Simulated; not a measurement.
# BHO (singlet): correlated methods under varied settings at distance B1–O2 = 1.321 Å

What do other methods and options give for BHO (singlet) at this geometry, and how long do they take?

Computed with an electronic-structure code, Gaussian basis. Level: the settings change from run to run.

33 further runs of the same task are left out: 6 for a known fault of the program, 18 that didn't finish, 9 set aside as unsound or not needed.

**1. The system**

The geometry derives from a PBE0/def2-TZVP stationary point (not a proven minimum). One bond is set to the value named and the two fragments are kept rigid.

3 atoms, charge 0, spin multiplicity 1.

Atoms are counted from 1 here; the program's logs count them from 0.

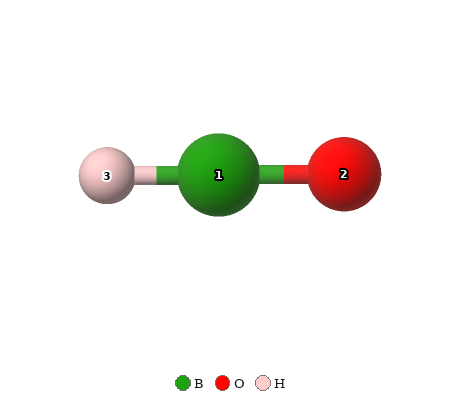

The geometry (boron green, oxygen red, hydrogen pink); atoms are numbered from 1 in the order of the file.

**2. NEVPT4(SD)(8,5)/cc-pVDZ**

in.yaml reads:

```yaml
crystal:
  periodic: [false, false, false]
  atoms:
    - {symbol: B, position_ang: [0.000000, 0.000000, 0.049431]}
    - {symbol: O, position_ang: [0.000000, 0.000000, -1.271569]}
    - {symbol: H, position_ang: [0.000000, 0.000000, 1.222138]}
basis:
  gaussian: {orbitals: cc-pVDZ}
correlation: {method: fic_nevpt4_sd, electrons: valence, active_space: {window: {electrons: 8, orbitals: 5}}}
```

Started as:

```sh
> dft run in.yaml --threads 1 --pin off --events-out ev --progress --plain --max-ram 2393MiB
```

The program printed:

```text
Functional definition: HF
  name "HF"
  cite "Fock, Z. Phys. 61, 126 (1930) doi:10.1007/BF01340294"
  parent pbe
  exchange = exact_x
  correlation = 0
304 factors; integrals over basis functions are off by at most 7.4e-4 eV
mean field evaluation 1: about -2721.1372 eV, gradient 4.1e1 eV
mean field evaluation 2: about -2721.1386 eV, gradient 4.1e1 eV
mean field evaluation 4: about -2725.1037 eV, gradient 2.3e0 eV
mean field evaluation 8: about -2725.1321 eV, gradient 1.5e-1 eV
mean field -2725.13225045 eV, -100.1467630432 hartree, gradient 2.6e-6 eV, S^2 0.000000; 0 other end points of the search recorded, 0 dependent functions left out
reference -2725.13225045 eV, -100.1467630432 hartree; 7, 7 occupied and 26, 26 virtual orbitals, 304 factors
state -2725.84107883 eV, -100.1728120055 hartree
state -2725.84107883 eV, -100.1728120055 hartree; corrected -2733.04642486 eV, -100.4376035880 hartree
Total energy: -2733.04642486 eV, -100.4376035880 hartree
```

It took 1.1 s on 1 thread of Intel Xeon Platinum 8259CL at 2.50GHz, shared host.

From the report: 9 determinants; active occupations 2.00, 2.00, 2.00, 1.95, 0.05.

**3. CCSD on UHF/cc-pVDZ**

in.yaml, as its differences from that of step 2:

```diff
@@ -8,2 +8,4 @@
   gaussian: {orbitals: cc-pVDZ}
-correlation: {method: fic_nevpt4_sd, electrons: valence, active_space: {window: {electrons: 8, orbitals: 5}}}
+magnetization: {spin_polarized: true, initial_magnetization: 0}
+correlation: {method: ccsd, electrons: all}
+output: {forces: true}
```

Launched as before.

The program printed:

```text
Functional definition: HF
  name "HF"
  cite "Fock, Z. Phys. 61, 126 (1930) doi:10.1007/BF01340294"
  parent pbe
  exchange = exact_x
  correlation = 0
304 factors; integrals over basis functions are off by at most 7.4e-4 eV
mean field evaluation 1: about -2721.1372 eV, gradient 2.9e1 eV
mean field evaluation 2: about -2721.1386 eV, gradient 2.9e1 eV
mean field evaluation 4: about -2725.1037 eV, gradient 1.6e0 eV
mean field evaluation 8: about -2725.1323 eV, gradient 1.8e-4 eV
mean field evaluation 16: about -2725.1298 eV, gradient 1.0e-1 eV
mean field evaluation 32: about -2720.2796 eV, gradient 6.2e-2 eV
mean field evaluation 64: about -2717.9640 eV, gradient 9.1e-3 eV
mean field -2725.13225045 eV, -100.1467630432 hartree, gradient 1.1e-6 eV, S^2 0.000000; 2 other end points of the search recorded, 0 dependent functions left out
reference -2725.13225045 eV, -100.1467630432 hartree; 7, 7 occupied and 26, 26 virtual orbitals, 304 factors
second order -7.77775398 eV of doubles, -0.00000000 eV of singles
cycle   1  -7.40585512 eV  change    3.7e-1 eV  update   1.3e-1
cycle   2  -7.77124288 eV  change   -3.7e-1 eV  update   4.9e-2
cycle   3  -7.88291056 eV  change   -1.1e-1 eV  update   2.4e-2
cycle   4  -7.87620908 eV  change    6.7e-3 eV  update   5.3e-3
cycle   5  -7.87587411 eV  change    3.3e-4 eV  update   1.7e-3
cycle   6  -7.87595119 eV  change   -7.7e-5 eV  update   4.6e-4
cycle   7  -7.87586370 eV  change    8.7e-5 eV  update   1.6e-4
cycle   8  -7.87592485 eV  change   -6.1e-5 eV  update   5.8e-5
cycle   9  -7.87591270 eV  change    1.2e-5 eV  update   1.4e-5
cycle  10  -7.87590367 eV  change    9.0e-6 eV  update   3.6e-6
cycle  11  -7.87590425 eV  change   -5.8e-7 eV  update   1.0e-6
cycle  12  -7.87590506 eV  change   -8.1e-7 eV  update   3.1e-7
the calculation of the forces begins
Total energy: -2733.00815551 eV, -100.4361972157 hartree
Atom 0 at     0.000000     0.000000     0.049431 Å, force    -0.000000     0.000000    -7.583720 eV/Å
Atom 1 at     0.000000     0.000000    -1.271569 Å, force     0.000000     0.000000     7.300550 eV/Å
Atom 2 at     0.000000     0.000000     1.222138 Å, force     0.000000    -0.000000     0.283170 eV/Å
Dipole moment:    -0.000000    -0.000000     0.571372 e Å
```

It took 3.1 s on 1 thread of Intel Xeon Platinum 8259CL at 2.50GHz, shared host.

From the report: ⟨S²⟩ of the determinant 0.000 (pure singlet: 0.00); correlation -7.8759 eV; T1 0.025; largest double amplitude 0.08.

**4. BCCD on RHF/cc-pVTZ**

in.yaml reads:

```yaml
crystal:
  periodic: [false, false, false]
  atoms:
    - {symbol: B, position_ang: [0.000000, 0.000000, 0.049431]}
    - {symbol: O, position_ang: [0.000000, 0.000000, -1.271569]}
    - {symbol: H, position_ang: [0.000000, 0.000000, 1.222138]}
basis:
  gaussian: {orbitals: cc-pVTZ}
magnetization: {spin_polarized: false}
correlation: {method: bccd, electrons: outside_noble_gas}
```

Same command.

The program printed:

```text
Functional definition: HF
  name "HF"
  cite "Fock, Z. Phys. 61, 126 (1930) doi:10.1007/BF01340294"
  parent pbe
  exchange = exact_x
  correlation = 0
441 factors; integrals over basis functions are off by at most 1.4e-3 eV
mean field evaluation 1: about -2721.8039 eV, gradient 4.3e1 eV
mean field evaluation 2: about -2721.8039 eV, gradient 4.3e1 eV
mean field evaluation 4: about -2725.8982 eV, gradient 2.5e0 eV
mean field evaluation 8: about -2725.9299 eV, gradient 1.5e-1 eV
mean field evaluation 16: about -2725.9267 eV, gradient 4.9e-1 eV
mean field -2725.93002712 eV, -100.1760807947 hartree, gradient 3.7e-6 eV, S^2 0.000000; 0 other end points of the search recorded, 0 dependent functions left out
2 core orbitals not correlated: weight in the atoms' cores, before any rotation towards them, 1.000 or more for the frozen orbitals, at most 0.000 for the correlated occupied ones
reference -2725.93002712 eV, -100.1760807947 hartree; 5, 5 occupied and 67, 67 virtual orbitals, 441 factors
second order -9.37649169 eV of doubles, -0.00000000 eV of singles
cycle   1  -8.81901978 eV  change    5.6e-1 eV  update   1.2e-1
cycle   2  -9.19328410 eV  change   -3.7e-1 eV  update   6.5e-2
cycle   3  -9.30827166 eV  change   -1.1e-1 eV  update   2.5e-2
cycle   4  -9.30361075 eV  change    4.7e-3 eV  update   9.8e-3
cycle   5  -9.29609960 eV  change    7.5e-3 eV  update   2.0e-3
cycle   6  -9.29754899 eV  change   -1.4e-3 eV  update   7.7e-4
cycle   7  -9.29764089 eV  change   -9.2e-5 eV  update   2.3e-4
cycle   8  -9.29744755 eV  change    1.9e-4 eV  update   7.3e-5
cycle   9  -9.29744585 eV  change    1.7e-6 eV  update   2.8e-5
cycle  10  -9.29745335 eV  change   -7.5e-6 eV  update   6.8e-6
Total energy: -2735.22748047 eV, -100.5177559034 hartree
```

Wall time 1.4 s (1 thread of Intel Xeon Platinum 8259CL at 2.50GHz, shared host).

From the report: correlation -9.2975 eV; largest double amplitude 0.06.

**5. MRCISD+Q(4,5)/cc-pVDZ**

in.yaml reads:

```yaml
crystal:
  periodic: [false, false, false]
  atoms:
    - {symbol: B, position_ang: [0.000000, 0.000000, 0.049431]}
    - {symbol: O, position_ang: [0.000000, 0.000000, -1.271569]}
    - {symbol: H, position_ang: [0.000000, 0.000000, 1.222138]}
basis:
  gaussian: {orbitals: cc-pVDZ}
hamiltonian: {pseudopotentials: {relativity: none}}
correlation: {method: fic_mrcisd_q, electrons: outside_noble_gas, active_space: {window: {electrons: 4, orbitals: 5}}}
accuracy: high
scf: {lower_state_search: off}
```

Launched as before.

The program printed:

```text
Functional definition: HF
  name "HF"
  cite "Fock, Z. Phys. 61, 126 (1930) doi:10.1007/BF01340294"
  parent pbe
  exchange = exact_x
  correlation = 0
these checks for a lower state are left out or cut short: stability, starts, cluster_reference, orbital_swaps, neighbouring_geometries, increment
615 factors; integrals over basis functions are off by at most 3.3e-9 eV
mean field evaluation 1: about -2721.1372 eV, gradient 4.1e1 eV
mean field evaluation 2: about -2721.1386 eV, gradient 4.1e1 eV
mean field evaluation 4: about -2725.1038 eV, gradient 2.3e0 eV
mean field evaluation 8: about -2725.1321 eV, gradient 1.5e-1 eV
mean field -2725.13228509 eV, -100.1467643160 hartree, gradient 1.9e-8 eV, S^2 0.000000; 0 other end points of the search recorded, 0 dependent functions left out
reference -2725.13228509 eV, -100.1467643160 hartree; 7, 7 occupied and 26, 26 virtual orbitals, 615 factors
state -2727.22481180 eV, -100.2236632543 hartree
contracted CI cycle   1: correlation 0.00000000 eV, 0.0000000000 hartree, residual 2.44e1 eV
contracted CI cycle   2: correlation -5.34888593 eV, -0.1965679323 hartree, residual 4.72e0 eV
contracted CI cycle   3: correlation -5.60856414 eV, -0.2061109306 hartree, residual 1.37e0 eV
contracted CI cycle   4: correlation -5.63172452 eV, -0.2069620590 hartree, residual 4.50e-1 eV
contracted CI cycle   5: correlation -5.63430931 eV, -0.2070570481 hartree, residual 1.69e-1 eV
contracted CI cycle   6: correlation -5.63468827 eV, -0.2070709746 hartree, residual 6.53e-2 eV
contracted CI cycle   7: correlation -5.63474511 eV, -0.2070730635 hartree, residual 2.44e-2 eV
contracted CI cycle   8: correlation -5.63475247 eV, -0.2070733339 hartree, residual 9.68e-3 eV
contracted CI cycle   9: correlation -5.63475348 eV, -0.2070733710 hartree, residual 3.61e-3 eV
contracted CI cycle  10: correlation -5.63475363 eV, -0.2070733765 hartree, residual 1.39e-3 eV
contracted CI cycle  11: correlation -5.63475365 eV, -0.2070733774 hartree, residual 5.29e-4 eV
contracted CI cycle  12: correlation -5.63475366 eV, -0.2070733775 hartree, residual 1.78e-4 eV
contracted CI cycle  13: correlation -5.63475366 eV, -0.2070733775 hartree, residual 6.35e-5 eV
contracted CI cycle  14: correlation -5.63475366 eV, -0.2070733775 hartree, residual 2.22e-5 eV
contracted CI cycle  15: correlation -5.63475366 eV, -0.2070733775 hartree, residual 7.03e-6 eV
state -2727.22481180 eV, -100.2236632543 hartree; corrected -2733.25649148 eV, -100.4453233939 hartree
Total energy: -2733.25649148 eV, -100.4453233939 hartree
Checks for a lower state left out: stability, starts, cluster_reference, orbital_swaps, neighbouring_geometries, increment
```

Run time: 1.8 s. Hardware: 1 thread of Intel Xeon Platinum 8259CL at 2.50GHz, shared host.

From the report: 52 determinants; active occupations 1.95, 1.95, 0.05, 0.05, 0.00.

**6. MRCISD+Q(relaxed)(4,5)/cc-pVDZ**

in.yaml reads:

```yaml
crystal:
  periodic: [false, false, false]
  atoms:
    - {symbol: B, position_ang: [0.000000, 0.000000, 0.049431]}
    - {symbol: O, position_ang: [0.000000, 0.000000, -1.271569]}
    - {symbol: H, position_ang: [0.000000, 0.000000, 1.222138]}
basis:
  gaussian: {orbitals: cc-pVDZ}
correlation: {method: fic_mrcisd_q_relaxed, electrons: outside_noble_gas, active_space: {window: {electrons: 4, orbitals: 5}, states: [{multiplicity: 1, weights: [0.5, 1, 1]}], root: 0}}
accuracy: high
```

Same command.

The program printed:

```text
Functional definition: HF
  name "HF"
  cite "Fock, Z. Phys. 61, 126 (1930) doi:10.1007/BF01340294"
  parent pbe
  exchange = exact_x
  correlation = 0
615 factors; integrals over basis functions are off by at most 3.3e-9 eV
mean field evaluation 1: about -2721.1372 eV, gradient 4.1e1 eV
mean field evaluation 2: about -2721.1386 eV, gradient 4.1e1 eV
mean field evaluation 4: about -2725.1038 eV, gradient 2.3e0 eV
mean field evaluation 8: about -2725.1321 eV, gradient 1.5e-1 eV
mean field -2725.13228509 eV, -100.1467643160 hartree, gradient 1.9e-8 eV, S^2 0.000000; 0 other end points of the search recorded, 0 dependent functions left out
reference -2725.13228509 eV, -100.1467643160 hartree; 7, 7 occupied and 26, 26 virtual orbitals, 615 factors
state -2726.82172216 eV, -100.2088499833 hartree
state -2720.33984787 eV, -99.9706454967 hartree
state -2720.06991528 eV, -99.9607256571 hartree
contracted CI cycle   1: correlation 0.00000000 eV, 0.0000000000 hartree, residual 2.52e1 eV
contracted CI cycle   2: correlation -5.73047508 eV, -0.2105910751 hartree, residual 4.43e0 eV
contracted CI cycle   3: correlation -5.94047722 eV, -0.2183085112 hartree, residual 2.10e0 eV
contracted CI cycle   4: correlation -5.98816569 eV, -0.2200610302 hartree, residual 6.86e-1 eV
contracted CI cycle   5: correlation -5.99434937 eV, -0.2202882763 hartree, residual 2.83e-1 eV
contracted CI cycle   6: correlation -5.99538385 eV, -0.2203262925 hartree, residual 1.22e-1 eV
contracted CI cycle   7: correlation -5.99560599 eV, -0.2203344563 hartree, residual 4.78e-2 eV
contracted CI cycle   8: correlation -5.99563554 eV, -0.2203355420 hartree, residual 1.50e-2 eV
contracted CI cycle   9: correlation -5.99563831 eV, -0.2203356440 hartree, residual 4.61e-3 eV
contracted CI cycle  10: correlation -5.99563855 eV, -0.2203356528 hartree, residual 2.10e-3 eV
contracted CI cycle  11: correlation -5.99563861 eV, -0.2203356547 hartree, residual 8.88e-4 eV
contracted CI cycle  12: correlation -5.99563862 eV, -0.2203356551 hartree, residual 3.04e-4 eV
contracted CI cycle  13: correlation -5.99563862 eV, -0.2203356552 hartree, residual 9.80e-5 eV
contracted CI cycle  14: correlation -5.99563862 eV, -0.2203356552 hartree, residual 3.44e-5 eV
contracted CI cycle  15: correlation -5.99563862 eV, -0.2203356552 hartree, residual 1.26e-5 eV
contracted CI cycle  16: correlation -5.99563862 eV, -0.2203356552 hartree, residual 5.73e-6 eV
state -2726.82172216 eV, -100.2088499833 hartree; corrected -2733.27084798 eV, -100.4458509858 hartree
contracted CI cycle   1: correlation 0.00000000 eV, 0.0000000000 hartree, residual 2.43e1 eV
contracted CI cycle   2: correlation -5.40933747 eV, -0.1987894856 hartree, residual 3.38e0 eV
contracted CI cycle   3: correlation -5.54706530 eV, -0.2038508900 hartree, residual 1.07e0 eV
contracted CI cycle   4: correlation -5.55981624 eV, -0.2043194781 hartree, residual 3.69e-1 eV
contracted CI cycle   5: correlation -5.56165627 eV, -0.2043870982 hartree, residual 1.17e-1 eV
contracted CI cycle   6: correlation -5.56185403 eV, -0.2043943656 hartree, residual 4.23e-2 eV
contracted CI cycle   7: correlation -5.56187907 eV, -0.2043952858 hartree, residual 1.65e-2 eV
contracted CI cycle   8: correlation -5.56188386 eV, -0.2043954619 hartree, residual 8.27e-3 eV
contracted CI cycle   9: correlation -5.56188487 eV, -0.2043954991 hartree, residual 3.19e-3 eV
contracted CI cycle  10: correlation -5.56188504 eV, -0.2043955054 hartree, residual 1.23e-3 eV
contracted CI cycle  11: correlation -5.56188507 eV, -0.2043955062 hartree, residual 3.93e-4 eV
contracted CI cycle  12: correlation -5.56188507 eV, -0.2043955063 hartree, residual 1.40e-4 eV
contracted CI cycle  13: correlation -5.56188507 eV, -0.2043955063 hartree, residual 5.84e-5 eV
contracted CI cycle  14: correlation -5.56188507 eV, -0.2043955063 hartree, residual 1.99e-5 eV
contracted CI cycle  15: correlation -5.56188507 eV, -0.2043955063 hartree, residual 9.85e-6 eV
contracted CI cycle  16: correlation -5.56188507 eV, -0.2043955063 hartree, residual 4.05e-6 eV
contracted CI cycle  17: correlation -5.56188507 eV, -0.2043955063 hartree, residual 2.32e-6 eV
state -2720.33984787 eV, -99.9706454967 hartree; corrected -2726.28238436 eV, -100.1890296848 hartree
contracted CI cycle   1: correlation 0.00000000 eV, 0.0000000000 hartree, residual 2.47e1 eV
contracted CI cycle   2: correlation -5.55987937 eV, -0.2043217983 hartree, residual 3.58e0 eV
contracted CI cycle   3: correlation -5.71105596 eV, -0.2098774354 hartree, residual 3.11e0 eV
contracted CI cycle   4: correlation -5.85385548 eV, -0.2151252211 hartree, residual 3.02e0 eV
contracted CI cycle   5: correlation -5.69219708 eV, -0.2091843845 hartree, residual 1.63e0 eV
contracted CI cycle   6: correlation -5.72081815 eV, -0.2102361893 hartree, residual 5.94e-1 eV
contracted CI cycle   7: correlation -5.72445312 eV, -0.2103697719 hartree, residual 3.82e-1 eV
contracted CI cycle   8: correlation -5.72617704 eV, -0.2104331247 hartree, residual 1.96e-1 eV
contracted CI cycle   9: correlation -5.68634294 eV, -0.2089692487 hartree, residual 8.94e0 eV
contracted CI cycle  10: correlation -5.72586074 eV, -0.2104215010 hartree, residual 1.65e-1 eV
contracted CI cycle  11: correlation -5.72612154 eV, -0.2104310854 hartree, residual 8.09e-2 eV
contracted CI cycle  12: correlation -5.72621193 eV, -0.2104344070 hartree, residual 4.70e-2 eV
contracted CI cycle  13: correlation -5.72634925 eV, -0.2104394533 hartree, residual 1.39e-1 eV
contracted CI cycle  14: correlation -5.72620788 eV, -0.2104342584 hartree, residual 3.84e-2 eV
contracted CI cycle  15: correlation -5.72623184 eV, -0.2104351388 hartree, residual 2.17e-2 eV
contracted CI cycle  16: correlation -5.72623624 eV, -0.2104353005 hartree, residual 1.05e-2 eV
contracted CI cycle  17: correlation -5.72623897 eV, -0.2104354009 hartree, residual 1.04e-2 eV
contracted CI cycle  18: correlation -5.72623245 eV, -0.2104351611 hartree, residual 3.19e-2 eV
contracted CI cycle  19: correlation -5.72623816 eV, -0.2104353712 hartree, residual 4.87e-3 eV
contracted CI cycle  20: correlation -5.72623851 eV, -0.2104353838 hartree, residual 3.04e-3 eV
contracted CI cycle  21: correlation -5.72623860 eV, -0.2104353872 hartree, residual 1.49e-3 eV
contracted CI cycle  22: correlation -5.72623875 eV, -0.2104353927 hartree, residual 4.33e-3 eV
contracted CI cycle  23: correlation -5.72623858 eV, -0.2104353866 hartree, residual 1.58e-3 eV
contracted CI cycle  24: correlation -5.72623861 eV, -0.2104353877 hartree, residual 5.52e-4 eV
contracted CI cycle  25: correlation -5.72623862 eV, -0.2104353879 hartree, residual 4.91e-4 eV
contracted CI cycle  26: correlation -5.72623862 eV, -0.2104353880 hartree, residual 3.16e-4 eV
contracted CI cycle  27: correlation -5.72623862 eV, -0.2104353878 hartree, residual 5.32e-4 eV
contracted CI cycle  28: correlation -5.72623862 eV, -0.2104353880 hartree, residual 1.75e-4 eV
contracted CI cycle  29: correlation -5.72623862 eV, -0.2104353880 hartree, residual 7.98e-5 eV
contracted CI cycle  30: correlation -5.72623862 eV, -0.2104353880 hartree, residual 7.90e-5 eV
contracted CI cycle  31: correlation -5.72623862 eV, -0.2104353880 hartree, residual 1.17e-4 eV
contracted CI cycle  32: correlation -5.72623862 eV, -0.2104353880 hartree, residual 5.39e-5 eV
contracted CI cycle  33: correlation -5.72623862 eV, -0.2104353880 hartree, residual 2.22e-5 eV
contracted CI cycle  34: correlation -5.72623862 eV, -0.2104353880 hartree, residual 1.03e-5 eV
state -2720.06991528 eV, -99.9607256571 hartree; corrected -2726.20081736 eV, -100.1860321526 hartree
Total energy: -2733.27084798 eV, -100.4458509858 hartree
```

Wall time 3.3 s (1 thread of Intel Xeon Platinum 8259CL at 2.50GHz, shared host).

From the report: 100 determinants; active occupations (of the averaged states) 1.74, 1.40, 0.63, 0.22, 0.01.

**7. CASSCF(2,3)/cc-pVDZ**

in.yaml reads:

```yaml
crystal:
  periodic: [false, false, false]
  atoms:
    - {symbol: B, position_ang: [0.000000, 0.000000, 0.049431]}
    - {symbol: O, position_ang: [0.000000, 0.000000, -1.271569]}
    - {symbol: H, position_ang: [0.000000, 0.000000, 1.222138]}
basis:
  gaussian: {orbitals: cc-pVDZ}
correlation: {active_space: {window: {electrons: 2, orbitals: 3}, states: [{multiplicity: 1, weights: [0.5, 1, 0.5, 0.5]}], root: 2}}
accuracy: high
scf: {lower_state_search: off}
output: {forces: true}
```

Same command.

The program printed:

```text
Functional definition: HF
  name "HF"
  cite "Fock, Z. Phys. 61, 126 (1930) doi:10.1007/BF01340294"
  parent pbe
  exchange = exact_x
  correlation = 0
these checks for a lower state are left out or cut short: stability, starts, cluster_reference, orbital_swaps, neighbouring_geometries, increment
615 factors; integrals over basis functions are off by at most 3.3e-9 eV
mean field evaluation 1: about -2721.1372 eV, gradient 4.1e1 eV
mean field evaluation 2: about -2721.1386 eV, gradient 4.1e1 eV
mean field evaluation 4: about -2725.1038 eV, gradient 2.3e0 eV
mean field evaluation 8: about -2725.1321 eV, gradient 1.5e-1 eV
mean field -2725.13228509 eV, -100.1467643160 hartree, gradient 1.9e-8 eV, S^2 0.000000; 0 other end points of the search recorded, 0 dependent functions left out
reference -2725.13228509 eV, -100.1467643160 hartree; 7, 7 occupied and 26, 26 virtual orbitals, 615 factors
state -2725.04534990 eV, -100.1435695067 hartree
state -2719.60908721 eV, -99.9437905378 hartree
state -2715.97814245 eV, -99.8103557787 hartree
state -2706.75147644 eV, -99.4712820573 hartree
the calculation of the forces begins
Total energy: -2715.97814245 eV, -99.8103557787 hartree
Atom 0 at     0.000000     0.000000     0.049431 Å, force     0.000000     0.000000     2.077090 eV/Å
Atom 1 at     0.000000     0.000000    -1.271569 Å, force    -0.000000    -0.000000    -1.832698 eV/Å
Atom 2 at     0.000000     0.000000     1.222138 Å, force    -0.000000    -0.000000    -0.244392 eV/Å
Dipole moment:    -0.000000     0.000000     0.433235 e Å
Checks for a lower state left out: stability, starts, cluster_reference, orbital_swaps, neighbouring_geometries, increment
```

Wall time 0.64 s (1 thread of Intel Xeon Platinum 8259CL at 2.50GHz, shared host).

From the report: 9 determinants; active occupations (of the averaged states) 1.00, 0.79, 0.21.

**8. All runs side by side**

```tsv
level	correlated	functions	energy (eV)	time
NEVPT4(SD)(8,5)/cc-pVDZ	valence	33	-2733.0464	1.1 s
CCSD on UHF/cc-pVDZ	all	33	-2733.0082	3.1 s
BCCD on RHF/cc-pVTZ	outside noble gas	74	-2735.2275	1.4 s
MRCISD+Q(4,5)/cc-pVDZ	outside noble gas	33	-2733.2565	1.8 s
MRCISD+Q(relaxed)(4,5)/cc-pVDZ (lowest root of an average)	outside noble gas	33	-2733.2708	3.3 s
CASSCF(2,3)/cc-pVDZ (excited root 2 of an average)		33	-2715.9781	0.64 s
```

**9. Outcome**

| quantity | value |
| --- | --- |
| runs | 6 |
| quickest | CASSCF(2,3)/cc-pVDZ (excited root 2 of an average), 0.64 s |
| slowest | MRCISD+Q(relaxed)(4,5)/cc-pVDZ (lowest root of an average), 3.3 s |

What this shows: Total energies in different bases, with other cores or another treatment of relativity can't be set against each other. MRCISD+Q(relaxed)(4,5)/cc-pVDZ (lowest root of an average) took 5 times as long as CASSCF(2,3)/cc-pVDZ (excited root 2 of an average); the jobs differ in more than the method.
